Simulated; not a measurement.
# How the atoms of NbH₂ vibrate

NbH₂ in the cubic space group Fm3̄m, with a = 4.518 Å. The arrows show how the atoms move in two of the vibrations at the zone centre; half a period later all arrows turn round. Modes computed with PBEsol by linear response (a plane-wave cutoff of 420 eV and 16 × 16 × 16 k-points), at the computed lattice constants.

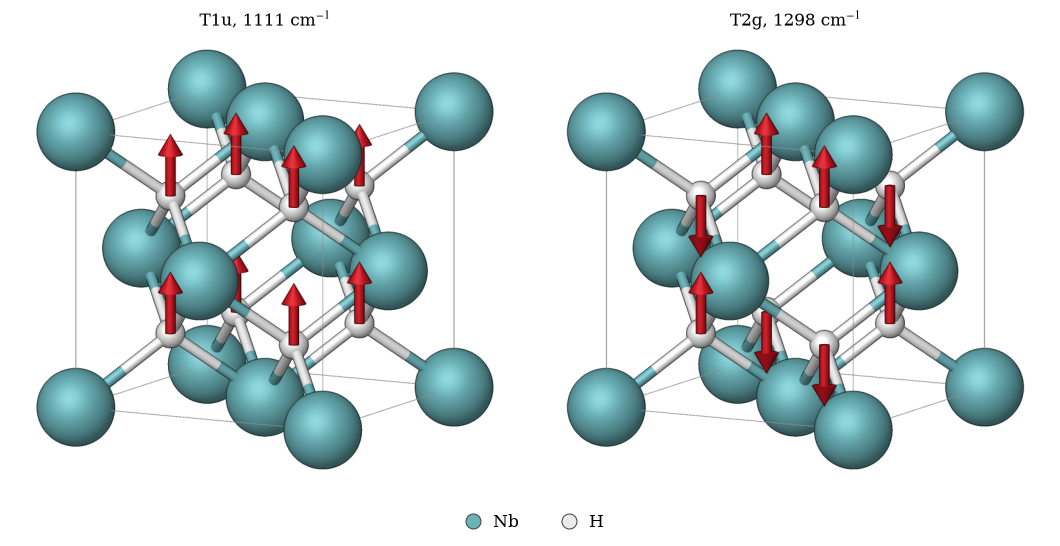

The T1u mode at 1111 cm⁻¹ is threefold, so the motion can also point elsewhere; in it H has 98 % of the kinetic energy. The T2g mode at 1298 cm⁻¹ is threefold, so the motion can also point elsewhere; in it only H atoms move.

Measured cost: 5.5 s on 4 threads of Arm Neoverse V2, shared host (DFPT phonons, PBEsol, NbH2, 3 atoms, k-mesh 16×16×16, cutoff 420 eV).
